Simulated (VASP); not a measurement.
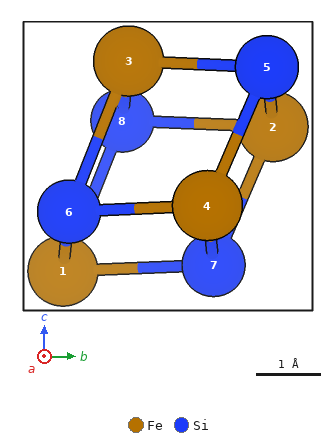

Figure 1. The structure as given in the input (ball-and-stick view of the cell of the calculation, along the a axis; atoms are numbered from 1 in the order of the input).

# Geometry relaxation of FeSi (part 1 of 5)

FeSi (P2₁3, 8 atoms in the cell), computed with Kohn-Sham DFT of a periodic cell, PBE, VASP PAW PBE potentials, recommended, spin-polarised (VASP 6.6.1).

The structure derives from an entry of the Crystallography Open Database.

**INCAR**
```
SYSTEM = FeSi
PREC = Accurate
ENCUT = 600
EDIFF = 1E-6
ISMEAR = 0
SIGMA = 0.03
LREAL = .FALSE.
LASPH = .TRUE.
NELM = 150
ALGO = Normal
ISIF = 3
LWAVE = .FALSE.
LCHARG = .FALSE.
ISPIN = 2
MAGMOM = 2.5 2.5 -2.5 -2.5 0 0 0 0
LORBIT = 11
LMAXMIX = 4
GGA = PE
IBRION = 2
NSW = 90
EDIFFG = -0.01
AMIX = 0.2
BMIX = 1E-4
AMIX_MAG = 0.8
BMIX_MAG = 1E-4
KPAR = 4
```

**KPOINTS**
```
regular mesh
0
G
  8 8 8
  0 0 0
```

**POSCAR**
```
FeSi
1.0
    4.5507000000      0.0000000000      0.0000000000
    0.0000000000      4.5507000000      0.0000000000
    0.0000000000      0.0000000000      4.5507000000
Fe Si
4 4
Direct
    0.1365200000      0.1365200000      0.1365200000
    0.3634800000      0.8634800000      0.6365200000
    0.6365200000      0.3634800000      0.8634800000
    0.8634800000      0.6365200000      0.3634800000
    0.8424000000      0.8424000000      0.8424000000
    0.6576000000      0.1576000000      0.3424000000
    0.3424000000      0.6576000000      0.1576000000
    0.1576000000      0.3424000000      0.6576000000
```

Run as:
```bash
cat potpaw_PBE.64/Fe/POTCAR potpaw_PBE.64/Si/POTCAR > POTCAR
mpirun -np 4 vasp_std > vasp.out
```

**OSZICAR**
```
N       E                     dE             d eps       ncg     rms          rms(c)
DAV:   1     0.369385747898E+03    0.36939E+03   -0.21674E+04 14500   0.200E+03
DAV:   2    -0.243853019587E+02   -0.39377E+03   -0.38359E+03 14500   0.434E+02
DAV:   3    -0.635369819275E+02   -0.39152E+02   -0.36290E+02 21128   0.148E+02
DAV:   4    -0.653647704604E+02   -0.18278E+01   -0.17546E+01 21708   0.374E+01
DAV:   5    -0.654096689960E+02   -0.44899E-01   -0.44396E-01 22396   0.540E+00    0.314E+01
DAV:   6    -0.594217136164E+02    0.59880E+01   -0.87970E+01 22340   0.989E+01    0.122E+01
DAV:   7    -0.585994485730E+02    0.82227E+00   -0.73879E+00 22956   0.334E+01    0.881E+00
DAV:   8    -0.584807647801E+02    0.11868E+00   -0.12485E+00 23608   0.124E+01    0.396E+00
DAV:   9    -0.584681524798E+02    0.12612E-01   -0.52828E-01 23006   0.911E+00    0.141E+00
DAV:  10    -0.584800362517E+02   -0.11884E-01   -0.73672E-02 22784   0.283E+00    0.869E-01
DAV:  11    -0.584830560601E+02   -0.30198E-02   -0.15044E-02 22971   0.165E+00    0.599E-01
DAV:  12    -0.584865956247E+02   -0.35396E-02   -0.16136E-02 23975   0.192E+00    0.335E-01
DAV:  13    -0.584879835749E+02   -0.13880E-02   -0.45472E-03 22984   0.978E-01    0.222E-01
DAV:  14    -0.584889504674E+02   -0.96689E-03   -0.36159E-03 23541   0.961E-01    0.132E-01
DAV:  15    -0.584896591264E+02   -0.70866E-03   -0.30662E-03 23034   0.837E-01    0.105E-01
DAV:  16    -0.584900510407E+02   -0.39191E-03   -0.16472E-03 23259   0.662E-01    0.867E-02
DAV:  17    -0.584903417663E+02   -0.29073E-03   -0.19079E-03 23747   0.762E-01    0.416E-02
DAV:  18    -0.584904890914E+02   -0.14733E-03   -0.13907E-03 22904   0.585E-01    0.275E-02
DAV:  19    -0.584905346207E+02   -0.45529E-04   -0.34098E-04 23081   0.277E-01    0.190E-02
DAV:  20    -0.584905537921E+02   -0.19171E-04   -0.16044E-04 23491   0.208E-01    0.934E-03
DAV:  21    -0.584905587401E+02   -0.49479E-05   -0.32678E-05 20725   0.651E-02    0.683E-03
DAV:  22    -0.584905613127E+02   -0.25726E-05   -0.24310E-05 23645   0.779E-02    0.303E-03
DAV:  23    -0.584905621593E+02   -0.84662E-06   -0.12555E-05 20374   0.531E-02    0.149E-03
DAV:  24    -0.584905621327E+02    0.26583E-07   -0.48468E-06 16335   0.365E-02
   1 F= -.58490562E+02 E0= -.58490548E+02  d E =-.584906E+02  mag=    -0.0000
       N       E                     dE             d eps       ncg     rms          rms(c)
DAV:   1    -0.669720613991E+02   -0.84815E+01   -0.19396E+02 14580   0.182E+02    0.307E+01
DAV:   2    -0.592108091257E+02    0.77613E+01   -0.48972E+01 20582   0.869E+01    0.556E+00
DAV:   3    -0.588494235940E+02    0.36139E+00   -0.75621E-01 22300   0.954E+00    0.488E+00
DAV:   4    -0.583307879581E+02    0.51864E+00   -0.10474E+00 15683   0.489E+00    0.103E+00
DAV:   5    -0.583265959954E+02    0.41920E-02   -0.51698E-02 19927   0.224E+00    0.958E-01
DAV:   6    -0.583210173547E+02    0.55786E-02   -0.67333E-03 16490   0.108E+00    0.645E-01
DAV:   7    -0.583186832735E+02    0.23341E-02   -0.10685E-02 19019   0.687E-01    0.106E-01
DAV:   8    -0.583185364144E+02    0.14686E-03   -0.14909E-03 20016   0.473E-01    0.932E-02
DAV:   9    -0.583185955307E+02   -0.59116E-04   -0.17322E-04 22925   0.117E-01    0.386E-02
DAV:  10    -0.583185696764E+02    0.25854E-04   -0.85742E-05 22514   0.804E-02    0.174E-02
DAV:  11    -0.583185664205E+02    0.32559E-05   -0.68750E-06 15928   0.262E-02    0.612E-03
DAV:  12    -0.583185656483E+02    0.77215E-06   -0.73709E-07  9020   0.108E-02
   2 F= -.58318566E+02 E0= -.58318566E+02  d E =0.171996E+00  mag=    -0.0000
       N       E                     dE             d eps       ncg     rms          rms(c)
DAV:   1    -0.618262769864E+02   -0.35077E+01   -0.62300E+01 14842   0.107E+02    0.163E+01
DAV:   2    -0.593790855488E+02    0.24472E+01   -0.27131E+01 21750   0.650E+01    0.430E+00
DAV:   3    -0.589514601102E+02    0.42763E+00   -0.25655E+00 22500   0.181E+01    0.330E+00
DAV:   4    -0.588340035129E+02    0.11746E+00   -0.25016E-01 21004   0.325E+00    0.228E+00
DAV:   5    -0.587844562643E+02    0.49547E-01   -0.14752E-01 21538   0.452E+00    0.445E-01
DAV:   6    -0.587815302092E+02    0.29261E-02   -0.10961E-02 19828   0.133E+00    0.327E-01
DAV:   7    -0.587806460122E+02    0.88420E-03   -0.26455E-03 20260   0.404E-01    0.720E-02
DAV:   8    -0.587806365626E+02    0.94497E-05   -0.32039E-04 19133   0.188E-01    0.508E-02
DAV:   9    -0.587806510926E+02   -0.14530E-04   -0.32770E-05 20860   0.375E-02    0.230E-02
DAV:  10    -0.587806479007E+02    0.31919E-05   -0.21173E-05 21502   0.559E-02    0.119E-02
DAV:  11    -0.587806494940E+02   -0.15933E-05   -0.28281E-06 10942   0.129E-02    0.374E-03
DAV:  12    -0.587806495363E+02   -0.42327E-07   -0.10206E-06  8935   0.127E-02
   3 F= -.58780650E+02 E0= -.58780648E+02  d E =-.290087E+00  mag=     0.0000
       N       E                     dE             d eps       ncg     rms          rms(c)
DAV:   1    -0.587815403027E+02   -0.89081E-03   -0.16970E-02 14662   0.174E+00    0.262E-01
DAV:   2    -0.587808586800E+02    0.68162E-03   -0.61725E-03 21630   0.968E-01    0.540E-02
DAV:   3    -0.587807910740E+02    0.67606E-04   -0.37838E-04 22549   0.230E-01    0.509E-02
DAV:   4    -0.587807501849E+02    0.40889E-04   -0.10043E-04 15616   0.499E-02    0.967E-03
DAV:   5    -0.587807495428E+02    0.64212E-06   -0.47874E-06 14826   0.231E-02
   4 F= -.58780750E+02 E0= -.58780748E+02  d E =-.290187E+00  mag=     0.0000
       N       E                     dE             d eps       ncg     rms          rms(c)
DAV:   1    -0.587824297189E+02   -0.16795E-02   -0.12507E-01 14500   0.201E+00    0.674E-02
DAV:   2    -0.587826797549E+02   -0.25004E-03   -0.26673E-03 22192   0.572E-01    0.633E-02
DAV:   3    -0.587826704770E+02    0.92779E-05   -0.29486E-05 19475   0.499E-02    0.536E-02
DAV:   4    -0.587826534993E+02    0.16978E-04   -0.10187E-04 16470   0.594E-02    0.785E-03
DAV:   5    -0.587826527837E+02    0.71556E-06   -0.10394E-05 16594   0.307E-02    0.574E-03
DAV:   6    -0.587826520357E+02    0.74799E-06   -0.60165E-07  8320   0.668E-03
   5 F= -.58782652E+02 E0= -.58782651E+02  d E =-.190249E-02  mag=     0.0000
       N       E                     dE             d eps       ncg     rms          rms(c)
DAV:   1    -0.587827468399E+02   -0.94056E-04   -0.12623E-02 14500   0.639E-01    0.220E-02
DAV:   2    -0.587827728867E+02   -0.26047E-04   -0.28102E-04 22312   0.185E-01    0.204E-02
DAV:   3    -0.587827718220E+02    0.10646E-05   -0.26091E-06 11693   0.170E-02    0.173E-02
DAV:   4    -0.587827703636E+02    0.14584E-05   -0.15206E-05 16510   0.223E-02    0.332E-03
DAV:   5    -0.587827701179E+02    0.24574E-06   -0.12499E-06  8130   0.119E-02
   6 F= -.58782770E+02 E0= -.58782769E+02  d E =-.202058E-02  mag=     0.0000
```

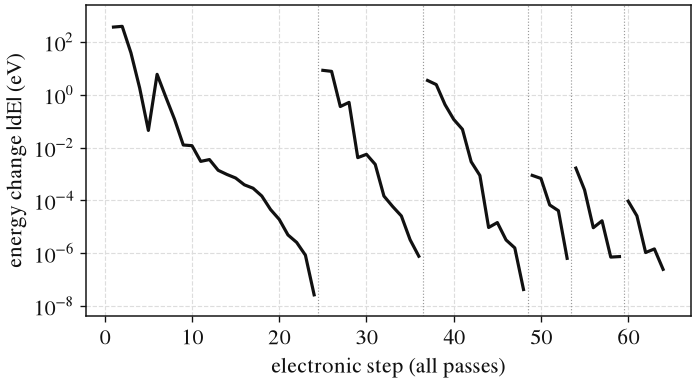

Figure 2. Convergence of the self-consistent field: energy change |dE| against the electronic step. Each stretch between dotted lines is the SCF of one geometry step of a relaxation. The 6 ionic steps take 5 to 24 electronic steps each. The density is held fixed in the first few steps, and dE rises again when its update begins.

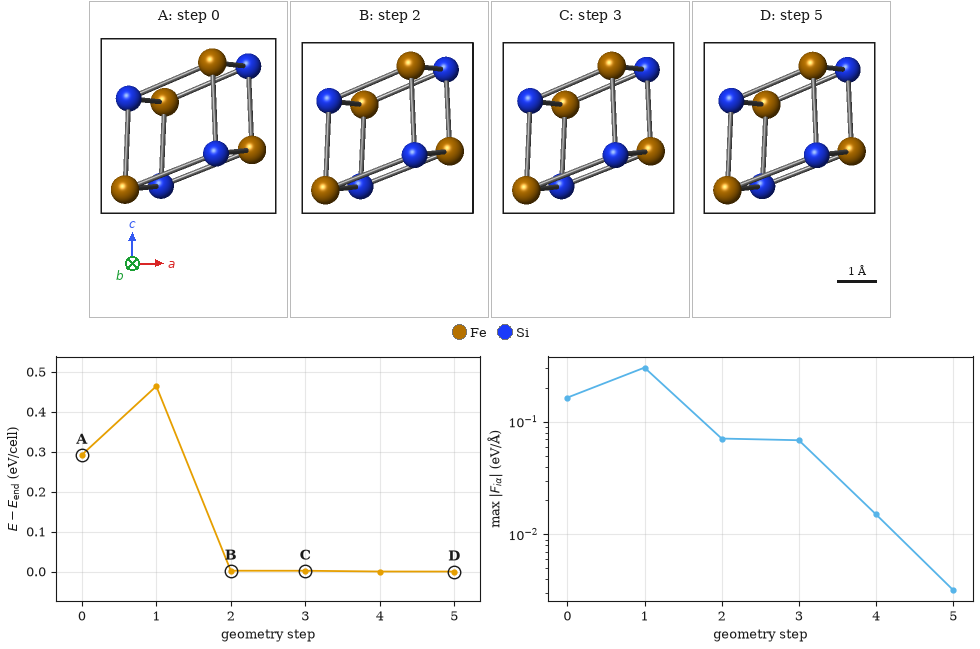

Figure 3. Frames of the relaxation (ball-and-stick view of the cell of the calculation, along the b axis) above the curves, on which the letters mark them (steps are counted from 0).

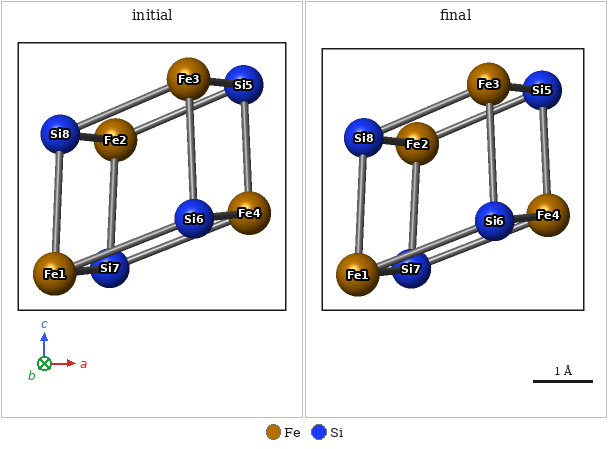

Figure 4. Before (left) and after (right) the relaxation, at one scale (ball-and-stick view of the cell of the calculation, along the b axis). The largest moves relative to the cell, 0.013 Å, are those of Si5, Si6, Si7 and Si8. By element the largest moves are Si 0.013 Å, Fe 0.002 Å. The volume changes by −6.6 %, with a = b = c 4.551 → 4.448 Å (−2.3 %). Among the contacts that change: Fe1–Si6 2.374 → 2.311 Å, Fe1–Si5 2.318 → 2.277 Å. The space group stays P2_13 (No. 198). After 5 geometry steps the energy has fallen by 0.292 eV per cell of the calculation. The largest force component goes from 0.16 to 0.0032 eV/Å. (Atoms are counted from 1 in the order of the input.)

**Parts of OUTCAR**
```
SYSTEM = FeSi
   PREC = Accurate
   ENCUT = 600
   EDIFF = 1E-6
   ISMEAR = 0
   LREAL = .FALSE.
   LASPH = .TRUE.
   NELM = 150
   ISIF = 3
   ISPIN = 2
   LORBIT = 11
   GGA = PE
   IBRION = 2
   NSW = 90
   EDIFFG = -0.01
   AMIX = 0.2
   AMIX_MAG = 0.8

 ion  position               nearest neighbor table
   1  0.137  0.137  0.137-   5 2.32   6 2.37   7 2.37   8 2.37   7 2.55   8 2.55   6 2.55   3 2.79
                             4 2.79   2 2.79   2 2.79   4 2.79   3 2.79
   2  0.363  0.863  0.637-   6 2.32   5 2.37   7 2.37   8 2.37   7 2.55   8 2.55   5 2.55   1 2.79
                             1 2.79   3 2.79   3 2.79   4 2.79   4 2.79
   3  0.637  0.363  0.863-   7 2.32   6 2.37   5 2.37   8 2.37   8 2.55   6 2.55   5 2.55   1 2.79
                             4 2.79   2 2.79   2 2.79   4 2.79   1 2.79
   4  0.863  0.637  0.363-   8 2.32   6 2.37   7 2.37   5 2.37   6 2.55   5 2.55   7 2.55   1 2.79
                             3 2.79   2 2.79   1 2.79   2 2.79   3 2.79
   5  0.842  0.842  0.842-   1 2.32   2 2.37   3 2.37   4 2.37   3 2.55   4 2.55   2 2.55   6 2.82
                             7 2.82   8 2.82   6 2.82   8 2.82   7 2.82
   6  0.658  0.158  0.342-   2 2.32   1 2.37   3 2.37   4 2.37   3 2.55   4 2.55   1 2.55   8 2.82
                             5 2.82   5 2.82   7 2.82   7 2.82   8 2.82
   7  0.342  0.658  0.158-   3 2.32   2 2.37   1 2.37   4 2.37   4 2.55   2 2.55   1 2.55   8 2.82
                             5 2.82   8 2.82   6 2.82   6 2.82   5 2.82
   8  0.158  0.342  0.658-   4 2.32   2 2.37   3 2.37   1 2.37   2 2.55   1 2.55   3 2.55   7 2.82
                             5 2.82   7 2.82   5 2.82   6 2.82   6 2.82

  LATTYP: Found a simple cubic cell.
 ALAT       =     4.5507000000

  Lattice vectors:

 A1 = (   4.5507000000,   0.0000000000,   0.0000000000)
 A2 = (   0.0000000000,   4.5507000000,   0.0000000000)
 A3 = (   0.0000000000,   0.0000000000,   4.5507000000)

Analysis of symmetry for initial positions (statically):
=====================================================================
 Subroutine PRICEL returns:
 Original cell was already a primitive cell.

 Routine SETGRP: Setting up the symmetry group for a
 simple cubic supercell.

 Subroutine GETGRP returns: Found 12 space group operations
 (whereof  3 operations were pure point group operations)
 out of a pool of 48 trial point group operations.

The static configuration has the point symmetry C_3 .
 The point group associated with its full space group is T   .

Analysis of symmetry for dynamics (positions and initial velocities):
=====================================================================
 Subroutine PRICEL returns:
 Original cell was already a primitive cell.

 Routine SETGRP: Setting up the symmetry group for a
 simple cubic supercell.

 Subroutine GETGRP returns: Found 12 space group operations
 (whereof  3 operations were pure point group operations)
 out of a pool of 48 trial point group operations.

The dynamic configuration has the point symmetry C_3 .
 The point group associated with its full space group is T   .

Analysis of structural, dynamic, and magnetic symmetry:
=====================================================================
 Subroutine PRICEL returns:
 Original cell was already a primitive cell.

 Routine SETGRP: Setting up the symmetry group for a
 simple cubic supercell.

 Subroutine GETGRP returns: Found  4 space group operations
 (whereof  1 operations were pure point group operations)
 out of a pool of 48 trial point group operations.

The overall configuration has the point symmetry C_1 .
 The point group associated with its full space group is D_2 .

 Subroutine INISYM returns: Found  4 space group operations
 (whereof  1 operations are pure point group operations),
 and found     1 'primitive' translations

----------------------------------------------------------------------------------------

                                     Primitive cell

  volume of cell :      94.2399

  direct lattice vectors                    reciprocal lattice vectors
     4.550700000  0.000000000  0.000000000     0.219746413  0.000000000  0.000000000
     0.000000000  4.550700000  0.000000000     0.000000000  0.219746413  0.000000000
     0.000000000  0.000000000  4.550700000     0.000000000  0.000000000  0.219746413

  length of vectors
     4.550700000  4.550700000  4.550700000     0.219746413  0.219746413  0.219746413

  position of ions in fractional coordinates (direct lattice)
     0.136520000  0.136520000  0.136520000
     0.363480000  0.863480000  0.636520000
     0.636520000  0.363480000  0.863480000
     0.863480000  0.636520000  0.363480000
     0.842400000  0.842400000  0.842400000
     0.657600000  0.157600000  0.342400000
     0.342400000  0.657600000  0.157600000
     0.157600000  0.342400000  0.657600000

  ion indices of the primitive-cell ions
   primitive index   ion index
                 1           1
                 2           2
                 3           3
                 4           4
                 5           5
                 6           6
                 7           7
                 8           8

----------------------------------------------------------------------------------------

 KPOINTS: regular mesh

Automatic generation of k-mesh.
 Grid dimensions read from file:
 generate k-points for:    8    8    8

 Generating k-lattice:

  Cartesian coordinates                     Fractional coordinates (reciprocal lattice)
     0.027468302  0.000000000  0.000000000     0.125000000  0.000000000  0.000000000
     0.000000000  0.027468302  0.000000000     0.000000000  0.125000000  0.000000000
     0.000000000  0.000000000  0.027468302     0.000000000  0.000000000  0.125000000

  Length of vectors
     0.027468302  0.027468302  0.027468302

  Shift w.r.t. Gamma in fractional coordinates (k-lattice)
     0.000000000  0.000000000  0.000000000

 Subroutine IBZKPT returns following result:
 ===========================================

 Found    125 irreducible k-points:
```

The PBE cell relaxation behind this (8 atoms in its input) needed 6.5 min of wall time on 4 MPI ranks of Intel Xeon 6975P-C (Granite Rapids). The host was shared, so the time is rough.
